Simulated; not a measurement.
# The two refractive indices of MoS₂

MoS₂ in the hexagonal space group P6₃/mmc, a = 3.169 Å and c = 12.324 Å. The program computed the response with PBE, for independent particles, on a mesh of 12 × 12 × 3 k-points with the bands interpolated in between.

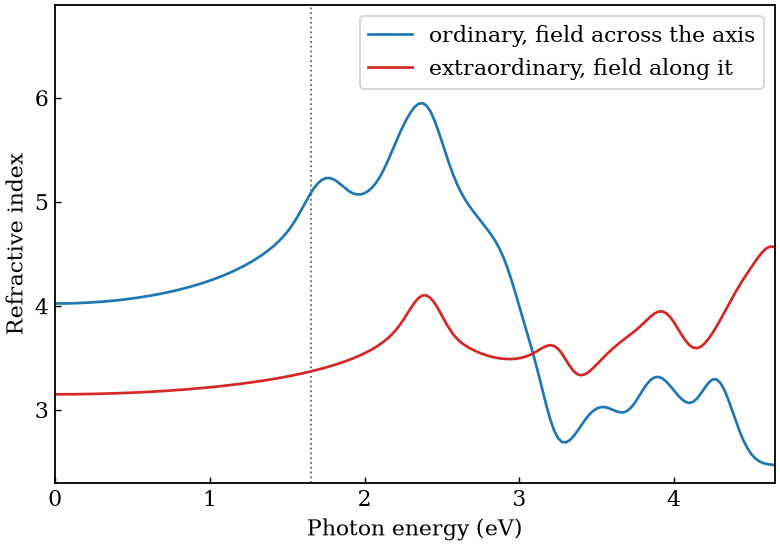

| photon energy (eV) | ordinary | extraordinary | difference |
| --- | --- | --- | --- |
| 0 | 4.023 | 3.150 | −0.873 |
| 1 | 4.243 | 3.217 | −1.026 |

In this calculation the crystal is optically negative below the gap: light polarised along the optic axis sees the lower index, and the difference far below the gap is −0.873. At 1.6 eV, just below the smallest vertical gap of 1.65 eV, it is −1.596. The dotted line marks that gap. The run leaves out local fields, which act differently on the two directions, so the difference may come out otherwise with them.

The smallest gap of all, 0.88 eV, is indirect; the weak absorption that sets in there needs phonons and is missing here. Since PBE tends to underestimate gaps, a measured index is probably lower.

The run (SCF, optical response and bands, PBE, MoS2, 6 atoms, k-mesh 8×8×2, cutoff 420 eV, dense mesh 12×12×3) took 73 s on 4 threads of Intel Xeon at 2.70GHz, shared host.
